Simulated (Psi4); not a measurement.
# B3LYP/6-31G(d) (spherical functions) run of S2O (Disulfur monoxide)

Aim: the energy change on altering one bond length of S2O (Disulfur monoxide) at B3LYP/6-31G* (spherical functions), from 2 runs. 

The results are computed with Psi4 1.11.

**Experimental background.**

NIST CCCBDB quotes, for the gas: dipole moment 1.47 D.

The results are compared with them further down.

## Step 1: Starting point

S2O: 3 atoms, total charge 0, spin state singlet. As SMILES, `O=S=S`. Geometry: relaxed at PBE0-D4/def2-TZVP.

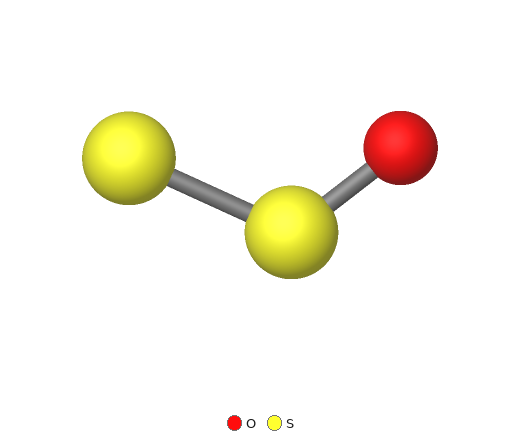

Viewed from a chosen angle; oxygen red, sulfur yellow.

## Step 2: The energy at B3LYP/6-31G(d) (spherical functions)

os2.py reads:

```python
import psi4

psi4.set_memory(1600000000)
psi4.set_num_threads(1)
psi4.set_output_file('psi4.out', False)

mol = psi4.geometry("""
0 1
O
S 1 1.453022
S 2 1.87997 1 117.77776
units angstrom
symmetry c1
""")

options = {'puream': True, 'e_convergence': 1e-09, 'd_convergence': 1e-08, 'scf_type': 'pk', 'dft_radial_points': 99, 'dft_spherical_points': 590}
psi4.set_options(options)

result, w = psi4.energy('b3lyp/6-31G*', return_wfn=True)
psi4.oeprop(w, 'MAYER_INDICES', 'WIBERG_LOWDIN_INDICES', 'MULLIKEN_CHARGES', title='B3LYP')
print(f'b3lyp/6-31G* energy: {result:.10f} Eh')
for k, v in sorted(psi4.core.scalar_variables().items()):
    print(f'{k:45s} {v:18.10f}')
```

Command:

```
$ python os2.py
```

psi4.out:

```text
[...]
  Running in c1 symmetry.
[...]
  Nuclear repulsion =  142.341725159711871
[...]
  Multiplicity = 1
[...]
  Nalpha       = 20
  Nbeta        = 20
[...]
    Number of basis functions: 50
[...]
   @RKS iter   1:  -871.38577045218369    1.92023e-01   1.24009e-02 DIIS/ADIIS
[...]
   @RKS iter  12:  -871.54592582709904   -6.59384e-12   3.42372e-09 DIIS
[...]
    Orbital Energies [Eh]
    ---------------------
    Doubly Occupied:
       1A    -89.028953     2A    -88.886041     3A    -19.195883
       4A     -8.091680     5A     -7.968327     6A     -6.054486
       7A     -6.053399     8A     -6.048712     9A     -5.931257
      10A     -5.928851    11A     -5.922095    12A     -1.101814
      13A     -0.835479    14A     -0.609379    15A     -0.467275
      16A     -0.463376    17A     -0.461136    18A     -0.315800
      19A     -0.311793    20A     -0.284825
[...]
  @RKS Final Energy:  -871.54592582709904
   => Energetics <=
    Nuclear Repulsion Energy =            142.3417251597118707
    One-Electron Energy =               -1485.4139665326117665
    Two-Electron Energy =                 519.8950248220435242
    DFT Exchange-Correlation Energy =     -48.3687092762425834
    Empirical Dispersion Energy =           0.0000000000000000
    VV10 Nonlocal Energy =                  0.0000000000000000
    Total Energy =                       -871.5459258270990404
[...]
 Multipole Moments:
 ------------------------------------------------------------------------------------
     Multipole            Electronic (a.u.)      Nuclear  (a.u.)        Total (a.u.)
 ------------------------------------------------------------------------------------
 L = 1.  Multiply by 2.5417464519 to convert [e a0] to [Debye]
 Dipole X            :         -0.3162094            0.0055860           -0.3106234
 Dipole Y            :         -0.4741172           -0.0127019           -0.4868191
 Dipole Z            :          0.0000000            0.0000000            0.0000000
 Magnitude           :                                                    0.5774770
[...]
  Mulliken Charges: (a.u.)
   Center  Symbol    Alpha    Beta     Spin     Total
       1     O     4.20977  4.20977  0.00000 -0.41955
       2     S     7.71492  7.71492  0.00000  0.57016
       3     S     8.07530  8.07530  0.00000 -0.15061
   Total alpha = 20.00000, Total beta = 20.00000, Total charge = -0.00000
  Mayer Bond Indices:
[...]
```

On the terminal:

```text
b3lyp/6-31G* energy: -871.5459258271 Eh
CURRENT ENERGY                                   -871.5459258271
CURRENT REFERENCE ENERGY                         -871.5459258271
DD SOLVATION ENERGY                                 0.0000000000
DFT FUNCTIONAL TOTAL ENERGY                      -871.5459258271
DFT TOTAL ENERGY                                 -871.5459258271
DFT VV10 ENERGY                                     0.0000000000
DFT XC ENERGY                                     -48.3687092762
GRID ELECTRONS ALPHA                               19.9999999621
GRID ELECTRONS BETA                                19.9999999621
GRID ELECTRONS TOTAL                               39.9999999243
NUCLEAR REPULSION ENERGY                          142.3417251597
ONE-ELECTRON ENERGY                             -1485.4139665326
PCM POLARIZATION ENERGY                             0.0000000000
PE ENERGY                                           0.0000000000
SCF ITERATION ENERGY                             -871.5459258271
SCF ITERATIONS                                     12.0000000000
SCF TOTAL ENERGY                                 -871.5459258271
TWO-ELECTRON ENERGY                               519.8950248220
XC GRID RADIAL POINTS                              99.0000000000
XC GRID SPHERICAL POINTS                          590.0000000000
XC GRID TOTAL POINTS                           162299.0000000000
```

Run time: 8.4 s. Hardware: 1 thread of Intel Xeon Platinum 8259CL at 2.50GHz (Skylake/Cascade Lake), shared host; peak memory 0.42 GiB.

## Step 3: The distorted shape: energy and gradient at B3LYP/6-31G(d) (spherical functions)

job.in reads:

```
memory 1600 mb

molecule mol {
  0 1
  O      0.412887     1.908753     0.665277
  S      0.529120    -0.205510     0.148940
  S     -0.980740    -0.998510    -0.642110
  units angstrom
  symmetry c1
}

set basis 6-31G*
set puream true
set e_convergence 1e-09
set d_convergence 1e-08
set scf_type pk
set dft_radial_points 99
set dft_spherical_points 590

energy_value, wavefunction = gradient('b3lyp', return_wfn=True)
oeprop(wavefunction, 'MULLIKEN_CHARGES', 'QUADRUPOLE', 'WIBERG_LOWDIN_INDICES')
```

Command:

```
$ psi4 -n 1 job.in job.out
```

job.out:

```text
[...]
  Running in c1 symmetry.
[...]
  Nuclear repulsion =  122.606837766228438
[...]
  Multiplicity = 1
[...]
  Nalpha       = 20
  Nbeta        = 20
[...]
    Number of basis functions: 50
[...]
   @RKS iter   1:  -870.79942600266952    1.26622e-01   2.00646e-02 DIIS/ADIIS
[...]
   @RKS iter  16:  -871.41451118267651   -9.09495e-12   7.75203e-09 DIIS
[...]
    Orbital Energies [Eh]
    ---------------------
    Doubly Occupied:
       1A    -89.006772     2A    -88.935654     3A    -19.191910
       4A     -8.074008     5A     -8.014441     6A     -6.035828
       7A     -6.034090     8A     -6.032343     9A     -5.977472
      10A     -5.974552    11A     -5.969177    12A     -0.900972
      13A     -0.859442    14A     -0.645608    15A     -0.437947
      16A     -0.408088    17A     -0.405228    18A     -0.288975
      19A     -0.276531    20A     -0.276458
[...]
  @RKS Final Energy:  -871.41451118267651
   => Energetics <=
    Nuclear Repulsion Energy =            122.6068377662284377
    One-Electron Energy =               -1446.2408755765184196
    Two-Electron Energy =                 500.3919360851723468
    DFT Exchange-Correlation Energy =     -48.1724094575587856
    Empirical Dispersion Energy =           0.0000000000000000
    VV10 Nonlocal Energy =                  0.0000000000000000
    Total Energy =                       -871.4145111826765060
[...]
  -Total Gradient:
     Atom            X                  Y                   Z
    ------   -----------------  -----------------  -----------------
       1        0.006045398494     0.100222670031    -0.000000000000
       2       -0.016412782366    -0.102028495666     0.000000000000
       3        0.010376992495     0.001793681911     0.000000000000
[...]
 Multipole Moments:
 ------------------------------------------------------------------------------------
     Multipole            Electronic (a.u.)      Nuclear  (a.u.)        Total (a.u.)
 ------------------------------------------------------------------------------------
 L = 1.  Multiply by 2.5417464519 to convert [e a0] to [Debye]
 Dipole X            :         -0.1490592           -0.0062024           -0.1552616
 Dipole Y            :         -1.2013622           -0.0173736           -1.2187358
 Dipole Z            :         -0.0000000            0.0000000           -0.0000000
 Magnitude           :                                                    1.2285858
 L = 2.  Multiply by 1.3450342976 to convert [e a0^2] to [Debye ang]
 Quadrupole XX       :       -123.8816478          101.3908588          -22.4907890
 Quadrupole XY       :        -95.0761315           94.1080720           -0.9680594
[...]
  Mulliken Charges: (a.u.)
   Center  Symbol    Alpha    Beta     Spin     Total
       1     O     4.17486  4.17486  0.00000 -0.34973
       2     S     7.82870  7.82870  0.00000  0.34260
       3     S     7.99644  7.99644  0.00000  0.00713
   Total alpha = 20.00000, Total beta = 20.00000, Total charge = -0.00000
  Wiberg Bond Indices using Orthogonal Lowdin Orbitals:
[...]
```

It took 12 s on 1 thread of Intel Xeon Platinum 8259CL at 2.50GHz (Skylake/Cascade Lake), shared host; peak memory 0.41 GiB.

## Step 4: What came out

Level: B3LYP/6-31G* (spherical functions).

| quantity | value |
| --- | --- |
| first shape: total energy | -871.54593 Eh |
| first shape: dipole moment | 1.47 D |
| first shape: HOMO energy | -7.75 eV |
| first shape: LUMO energy | -4.05 eV |
| first shape: HOMO–LUMO gap | 3.70 eV |
| distorted shape: total energy | -871.41451 Eh |
| distorted shape: dipole moment | 3.12 D |
| distorted shape: HOMO energy | -7.52 eV |
| distorted shape: LUMO energy | -5.41 eV |
| distorted shape: HOMO–LUMO gap | 2.11 eV |
| distorted shape: largest force on an atom | 5.314 eV/Å |
| energy change with the O1–S2 bond stretched from 1.453 to 2.180 Å | 3.576 eV |

**Reading.** With the O1–S2 bond stretched from 1.453 to 2.180 Å the energy rises by 3.58 eV (82 kcal/mol). The first shape isn't relaxed at this level, so the change isn't measured from a minimum. A restricted reference can't describe the breaking bond well at this length. The measured dipole moment is 1.47 D (NIST CCCBDB); the computed value is within 0.01 D.
